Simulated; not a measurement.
# H₂O (triplet): correlated methods under varied settings at distance H1–H2 along a hydrogen transfer = 0.745 Å

Aim: run H₂O (triplet) at one geometry under a spread of methods and options, and see what each costs and gives.

Method: the settings change from run to run; program: unnamed code, Gaussian basis.

11 further runs of the same task are left out: 1 for a mislabelled method, 9 that didn't finish, 1 set aside as unsound or not needed.

**1. The system**

The geometry derives from fragments relaxed apart (PBE0/def2-TZVP) and kept rigid, so it is no stationary point. A hydrogen atom is moved between rigid fragments.

3 atoms, charge 0, spin multiplicity 3.

Atoms are counted from 1 here; the program's logs count them from 0.

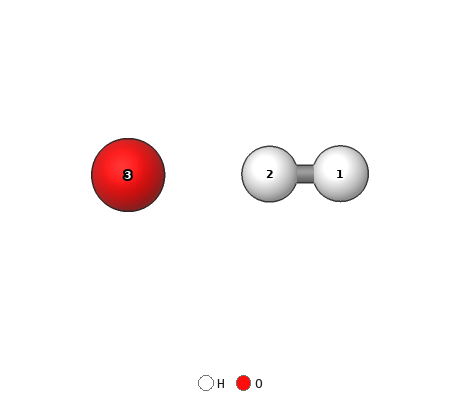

The structure; hydrogen white, oxygen red; atoms are numbered from 1 in the order of the file.

**2. MRCISD+Q(4,4)/6-31++G****

Input file in.yaml:

```yaml
crystal:
  periodic: [false, false, false]
  atoms:
    - {symbol: H, position_ang: [0.000000, 0.000000, -0.993667]}
    - {symbol: H, position_ang: [0.000000, 0.000000, -0.248667]}
    - {symbol: O, position_ang: [0.000000, 0.000000, 1.242333]}
basis:
  gaussian: {orbitals: "6-31++G**"}
magnetization: {spin_polarized: false, initial_magnetization: 2}
hamiltonian: {pseudopotentials: {relativity: none}}
correlation: {method: fic_mrcisd_q, electrons: all, active_space: {window: {electrons: 4, orbitals: 4}}}
```

The run is started by

```
> dft run in.yaml --threads 1 --pin off --events-out ev --progress --plain --max-ram 2393MiB
```

Standard output:

```text
Functional definition: HF
  name "HF"
  cite "Fock, Z. Phys. 61, 126 (1930) doi:10.1007/BF01340294"
  parent pbe
  exchange = exact_x
  correlation = 0
279 factors; integrals over basis functions are off by at most 1.1e-3 eV
mean field evaluation 1: about -2063.5418 eV, gradient 9.1e0 eV
mean field evaluation 2: about -2063.5428 eV, gradient 9.1e0 eV
mean field evaluation 4: about -2064.9000 eV, gradient 1.8e0 eV
mean field evaluation 8: about -2064.9280 eV, gradient 7.4e-4 eV
mean field evaluation 16: about -2064.9280 eV, gradient 5.2e-4 eV
mean field evaluation 32: about -2064.6091 eV, gradient 4.1e-1 eV
mean field evaluation 64: about -2064.9216 eV, gradient 6.1e-1 eV
mean field -2064.92804398 eV, -75.8847059577 hartree, gradient 3.8e-6 eV, S^2 2.000000; 9 other end points of the search recorded, 0 dependent functions left out
reference -2064.92804398 eV, -75.8847059577 hartree; 6, 4 occupied and 25, 27 virtual orbitals, 279 factors
state -2065.45125582 eV, -75.9039336383 hartree
contracted CI cycle   1: correlation 0.00000000 eV, 0.0000000000 hartree, residual 2.14e1 eV
contracted CI cycle   2: correlation -3.76916845 eV, -0.1385143857 hartree, residual 2.73e0 eV
contracted CI cycle   3: correlation -3.85275767 eV, -0.1415862328 hartree, residual 6.83e-1 eV
contracted CI cycle   4: correlation -3.85885801 eV, -0.1418104161 hartree, residual 1.73e-1 eV
contracted CI cycle   5: correlation -3.85922685 eV, -0.1418239709 hartree, residual 5.35e-2 eV
contracted CI cycle   6: correlation -3.85925725 eV, -0.1418250881 hartree, residual 1.59e-2 eV
contracted CI cycle   7: correlation -3.85926012 eV, -0.1418251936 hartree, residual 5.71e-3 eV
contracted CI cycle   8: correlation -3.85926050 eV, -0.1418252075 hartree, residual 2.22e-3 eV
contracted CI cycle   9: correlation -3.85926057 eV, -0.1418252099 hartree, residual 8.73e-4 eV
state -2065.45125582 eV, -75.9039336383 hartree; corrected -2069.47889129 eV, -76.0519465117 hartree
Total energy: -2069.47889129 eV, -76.0519465117 hartree
```

It took 0.66 s on 1 thread of Arm Neoverse V2, shared host.

From the report: 18 determinants; active occupations 1.98, 1.00, 1.00, 0.02.

**3. MRCISD+Q(6,7)/cc-pVDZ**

Input file in.yaml:

```yaml
crystal:
  periodic: [false, false, false]
  atoms:
    - {symbol: H, position_ang: [0.000000, 0.000000, -0.993667]}
    - {symbol: H, position_ang: [0.000000, 0.000000, -0.248667]}
    - {symbol: O, position_ang: [0.000000, 0.000000, 1.242333]}
basis:
  gaussian: {orbitals: cc-pVDZ, point_charges: [{charge: -1.00, position_ang: [2.849, 0.495, -0.882]}]}
magnetization: {spin_polarized: false, initial_magnetization: 2}
correlation: {method: fic_mrcisd_q, electrons: all, active_space: {window: {electrons: 6, orbitals: 7}}}
```

Same command.

Standard output:

```text
Functional definition: HF
  name "HF"
  cite "Fock, Z. Phys. 61, 126 (1930) doi:10.1007/BF01340294"
  parent pbe
  exchange = exact_x
  correlation = 0
213 factors; integrals over basis functions are off by at most 1.2e-3 eV
mean field evaluation 1: about -2063.6958 eV, gradient 9.2e0 eV
mean field evaluation 2: about -2063.6959 eV, gradient 9.2e0 eV
mean field evaluation 4: about -2064.9999 eV, gradient 2.0e0 eV
mean field evaluation 8: about -2065.0581 eV, gradient 1.7e-2 eV
mean field evaluation 16: about -2065.0301 eV, gradient 3.7e-1 eV
mean field evaluation 32: about -2065.0161 eV, gradient 9.3e-1 eV
mean field evaluation 64: about -2064.9857 eV, gradient 4.1e-2 eV
mean field -2065.05817848 eV, -75.8894883125 hartree, gradient 4.8e-6 eV, S^2 2.000000; 9 other end points of the search recorded, 0 dependent functions left out
reference -2065.05817848 eV, -75.8894883125 hartree; 6, 4 occupied and 18, 20 virtual orbitals, 213 factors
state -2066.29388586 eV, -75.9348997212 hartree
contracted CI cycle   1: correlation 0.00000000 eV, 0.0000000000 hartree, residual 2.06e1 eV
contracted CI cycle   2: correlation -3.19890322 eV, -0.1175575251 hartree, residual 3.17e0 eV
contracted CI cycle   3: correlation -3.29347160 eV, -0.1210328489 hartree, residual 6.51e-1 eV
contracted CI cycle   4: correlation -3.29772000 eV, -0.1211889748 hartree, residual 1.64e-1 eV
contracted CI cycle   5: correlation -3.29800995 eV, -0.1211996300 hartree, residual 4.77e-2 eV
contracted CI cycle   6: correlation -3.29803493 eV, -0.1212005483 hartree, residual 1.52e-2 eV
contracted CI cycle   7: correlation -3.29803744 eV, -0.1212006403 hartree, residual 5.15e-3 eV
contracted CI cycle   8: correlation -3.29803773 eV, -0.1212006509 hartree, residual 1.84e-3 eV
contracted CI cycle   9: correlation -3.29803776 eV, -0.1212006523 hartree, residual 7.00e-4 eV
state -2066.29388586 eV, -75.9348997212 hartree; corrected -2069.69654379 eV, -76.0599450935 hartree
Total energy: -2069.69654379 eV, -76.0599450935 hartree
```

It took 6 s on 1 thread of Arm Neoverse V2, shared host.

From the report: 1,225 determinants; active occupations 1.99, 1.97, 1.00, 1.00, 0.03, 0.01, 0.00.

**4. CCSDT on UHF/cc-pVDZ**

Input file in.yaml:

```yaml
crystal:
  periodic: [false, false, false]
  atoms:
    - {symbol: H, position_ang: [0.000000, 0.000000, -0.993667]}
    - {symbol: H, position_ang: [0.000000, 0.000000, -0.248667]}
    - {symbol: O, position_ang: [0.000000, 0.000000, 1.242333]}
basis:
  gaussian: {orbitals: cc-pVDZ}
magnetization: {spin_polarized: true, initial_magnetization: 2}
correlation: {method: ccsdt, electrons: outside_noble_gas}
output: {forces: true}
```

The command is unchanged.

Standard output:

```text
Functional definition: HF
  name "HF"
  cite "Fock, Z. Phys. 61, 126 (1930) doi:10.1007/BF01340294"
  parent pbe
  exchange = exact_x
  correlation = 0
344 factors; integrals over basis functions are off by at most 2.5e-7 eV
mean field evaluation 1: about -2064.3902 eV, gradient 8.9e0 eV
mean field evaluation 2: about -2064.3905 eV, gradient 8.9e0 eV
mean field evaluation 4: about -2065.1768 eV, gradient 8.2e-1 eV
mean field evaluation 8: about -2065.1894 eV, gradient 2.3e-3 eV
mean field evaluation 16: about -2062.3247 eV, gradient 1.7e1 eV
mean field evaluation 32: about -2064.8536 eV, gradient 8.6e-1 eV
mean field evaluation 64: about -2064.8304 eV, gradient 1.5e-6 eV
mean field evaluation 96: about -2065.1894 eV, gradient 1.3e-3 eV
mean field -2065.18935510 eV, -75.8943089642 hartree, gradient 1.3e-6 eV, S^2 2.012669; 9 other end points of the search recorded, 0 dependent functions left out
determinant -2065.18935510 eV, -75.8943089642 hartree, with singles and doubles -2069.52288443 eV, -76.0535632298 hartree
determinant -2064.83043696 eV, -75.8811189661 hartree, with singles and doubles -2069.07143788 eV, -76.0369728751 hartree
determinant -2065.18935510 eV, -75.8943089642 hartree, with singles and doubles -2069.52297395 eV, -76.0535665197 hartree
determinant -2064.83043696 eV, -75.8811189661 hartree, with singles and doubles -2069.07160167 eV, -76.0369788944 hartree
1 core orbitals not correlated: weight in the atoms' cores, before any rotation towards them, 1.000 or more for the frozen orbitals, at most 0.000 for the correlated occupied ones
reference -2065.18935510 eV, -75.8943089642 hartree; 5, 3 occupied and 18, 20 virtual orbitals, 344 factors
second order -3.68450702 eV of doubles, -0.00000000 eV of singles
cycle   1  -4.16242481 eV  change   -4.8e-1 eV  update   4.2e-2
cycle   2  -4.34870582 eV  change   -1.9e-1 eV  update   1.6e-2
cycle   3  -4.37469222 eV  change   -2.6e-2 eV  update   8.3e-3
cycle   4  -4.37582934 eV  change   -1.1e-3 eV  update   4.6e-3
cycle   5  -4.37693352 eV  change   -1.1e-3 eV  update   2.0e-3
cycle   6  -4.37779361 eV  change   -8.6e-4 eV  update   7.8e-4
cycle   7  -4.37778272 eV  change    1.1e-5 eV  update   2.8e-4
cycle   8  -4.37781666 eV  change   -3.4e-5 eV  update   1.2e-4
cycle   9  -4.37778799 eV  change    2.9e-5 eV  update   5.1e-5
cycle  10  -4.37777884 eV  change    9.1e-6 eV  update   2.5e-5
cycle  11  -4.37778894 eV  change   -1.0e-5 eV  update   1.0e-5
cycle  12  -4.37779183 eV  change   -2.9e-6 eV  update   4.2e-6
cycle  13  -4.37779432 eV  change   -2.5e-6 eV  update   1.7e-6
cycle  14  -4.37779368 eV  change    6.4e-7 eV  update   6.4e-7
cycle  15  -4.37779316 eV  change    5.1e-7 eV  update   2.8e-7
cycle  16  -4.37779289 eV  change    2.8e-7 eV  update   1.1e-7
the calculation of the forces begins
Total energy: -2069.56714798 eV, -76.0551898854 hartree
Atom 0 at     0.000000     0.000000    -0.993667 Å, force     0.000000    -0.000000    -1.335385 eV/Å
Atom 1 at     0.000000     0.000000    -0.248667 Å, force    -0.000000     0.000000    -0.056268 eV/Å
Atom 2 at     0.000000     0.000000     1.242333 Å, force     0.000000     0.000000     1.391652 eV/Å
Dipole moment:    -0.000000     0.000000    -0.030445 e Å
```

Wall time 6 s (1 thread of Arm Neoverse V2, shared host).

From the report: ⟨S²⟩ of the determinant 2.013 (pure triplet: 2.00); correlation -4.3778 eV; T1 0.013; largest double amplitude 0.05.

**5. CCSD(T) on UHF/6-31G***

in.yaml, as its differences from that of step 4:

```diff
@@ -7,5 +7,5 @@
 basis:
-  gaussian: {orbitals: cc-pVDZ}
+  gaussian: {orbitals: "6-31G*"}
 magnetization: {spin_polarized: true, initial_magnetization: 2}
-correlation: {method: ccsdt, electrons: outside_noble_gas}
+correlation: {method: ccsd_t, electrons: outside_noble_gas, diis_vectors: 4}
 output: {forces: true}
```

Launched as before.

Standard output:

```text
Functional definition: HF
  name "HF"
  cite "Fock, Z. Phys. 61, 126 (1930) doi:10.1007/BF01340294"
  parent pbe
  exchange = exact_x
  correlation = 0
189 factors; integrals over basis functions are off by at most 1.2e-3 eV
mean field evaluation 1: about -2064.0482 eV, gradient 8.9e0 eV
mean field evaluation 2: about -2064.0476 eV, gradient 8.9e0 eV
mean field evaluation 4: about -2064.8999 eV, gradient 9.4e-1 eV
mean field evaluation 8: about -2064.9162 eV, gradient 8.0e-4 eV
mean field evaluation 16: about -2064.9174 eV, gradient 1.6e-1 eV
mean field evaluation 32: about -2064.5540 eV, gradient 7.7e-1 eV
mean field evaluation 64: about -2064.9030 eV, gradient 1.3e0 eV
mean field evaluation 96: about -2064.9161 eV, gradient 7.3e-2 eV
mean field evaluation 128: about -2064.5277 eV, gradient 2.1e-6 eV
mean field -2064.91621691 eV, -75.8842713210 hartree, gradient 1.1e-6 eV, S^2 2.014050; 9 other end points of the search recorded, 0 dependent functions left out
determinant -2064.91621691 eV, -75.8842713210 hartree, with singles and doubles -2068.78493735 eV, -76.0264441748 hartree
determinant -2064.52768952 eV, -75.8699932027 hartree, with singles and doubles -2068.25133975 eV, -76.0068348246 hartree
determinant -2064.91621691 eV, -75.8842713210 hartree, with singles and doubles -2068.78499507 eV, -76.0264462959 hartree
determinant -2064.52768952 eV, -75.8699932027 hartree, with singles and doubles -2068.25145258 eV, -76.0068389710 hartree
1 core orbitals not correlated: weight in the atoms' cores, before any rotation towards them, 1.000 or more for the frozen orbitals, at most 0.000 for the correlated occupied ones
reference -2064.91621691 eV, -75.8842713210 hartree; 5, 3 occupied and 13, 15 virtual orbitals, 189 factors
second order -3.23266393 eV of doubles, -0.00000000 eV of singles
cycle   1  -3.86877750 eV  change    6.5e-7 eV  update   9.9e-7
cycle   2  -3.86877754 eV  change   -3.8e-8 eV  update   6.1e-7
cycle   3  -3.86877781 eV  change   -2.7e-7 eV  update   1.9e-7
perturbative correction -0.03521935 eV, -0.0012942873 hartree
the calculation of the forces begins
Total energy: -2068.82021408 eV, -76.0277405707 hartree
Atom 0 at     0.000000     0.000000    -0.993667 Å, force     0.000000    -0.000000    -0.850445 eV/Å
Atom 1 at     0.000000     0.000000    -0.248667 Å, force    -0.000000    -0.000000    -0.733613 eV/Å
Atom 2 at     0.000000     0.000000     1.242333 Å, force    -0.000000     0.000000     1.584059 eV/Å
Dipole moment:    -0.000000    -0.000000    -0.053724 e Å
```

Wall time 0.51 s (1 thread of Arm Neoverse V2, shared host).

From the report: ⟨S²⟩ of the determinant 2.014 (pure triplet: 2.00); correlation -3.9040 eV; T1 0.015; largest double amplitude 0.06.

(Continued in part 2 of 2.)
